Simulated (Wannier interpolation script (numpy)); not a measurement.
# Spin Hall conductivity of ZrIr

ZrIr (space group P4/mmm, No. 123), a = 3.136 Å and c = 3.663 Å. The sum runs over 70 × 70 × 56 k-points of a Wannier model, built from a PBE run with spin–orbit coupling in the unnamed code on 5 × 5 × 4 points, with Fermi occupations at 100 K. The component σ^z_xy gives the flow along x of spin along z when the field points along y; the unit is (ħ/e) S/cm, and numbers given in ħ/2e are twice as large. Here x lies along a and z along c.

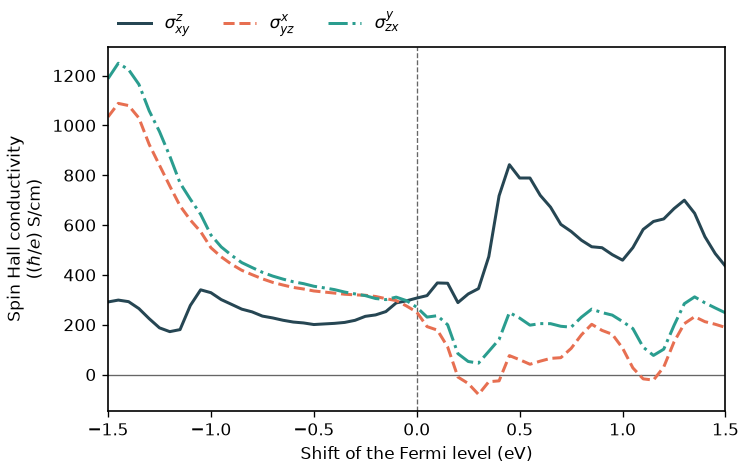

The component σ^z_xy of the neutral crystal, at zero shift, is 307 (ħ/e) S/cm. Within 0.1 eV to either side it lies between 288 and 368 (ħ/e) S/cm. σ^z_xy keeps its sign over the range shown. σ^z_xy lies farthest from zero at +0.45 eV, with 842 (ħ/e) S/cm. Other potentials or Wannier functions can move such values by a tenth or more. Small kinks in the curve can come from the finite mesh. The other components shown are σ^x_yz = 251 and σ^y_zx = 270 (ħ/e) S/cm at the Fermi level. The horizontal axis shifts the Fermi level through fixed bands, a rough stand-in for doping or alloying. This is the intrinsic part alone; skew scattering and side jump are left out. Whether ZrIr takes this structure at room conditions isn't tested here.

Unless a measurement is named, the values are calculated.

Measured cost: 41 s on 4 threads of AMD EPYC 9R14 (Zen 4), shared host (Wannier interpolation script, sums over meshes up to 70×70×56, PBE, spin-orbit, ZrIr, 2 atoms, k-mesh 5×5×4, cutoff 420 eV). The earlier runs whose files it reads are not counted.
